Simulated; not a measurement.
# Neighbours in Sb, shell by shell

Sb in the cubic space group Im3̄m, with a = 3.707 Å. The picture shows the structure after relaxing cell and atoms with LDA.

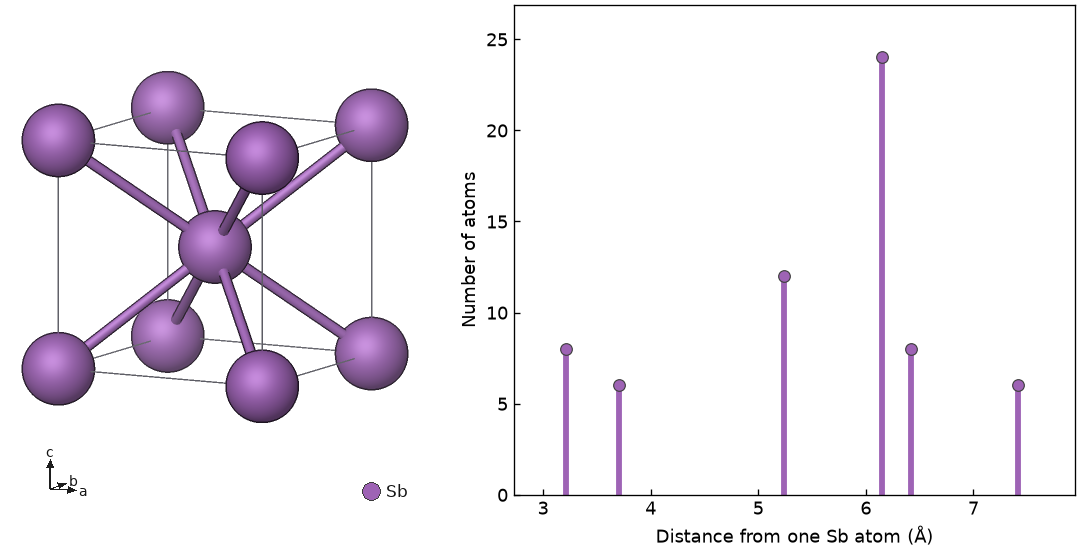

Counting outward from one Sb, the atoms come in shells: 8 Sb at 3.21 Å, 6 Sb at 3.71 Å, 12 Sb at 5.24 Å and 24 Sb at 6.15 Å. Eight nearest neighbours with six more only 15 % farther out mark a body-centred cubic lattice. These are the distances at which a pair distribution function of the crystal peaks.

| distance (Å) | element | atoms |
| --- | --- | --- |
| 3.210 | Sb | 8 |
| 3.707 | Sb | 6 |
| 5.243 | Sb | 12 |
| 6.147 | Sb | 24 |
| 6.421 | Sb | 8 |
| 7.414 | Sb | 6 |

This is not the usual form of Sb, which has the space group R3̄m.

Cost of the run (cell relaxation, LDA, Sb, 1 atom, k-mesh 16×16×16, cutoff 420 eV): 6.6 s of wall time on 4 threads of Arm Neoverse N1, shared host.
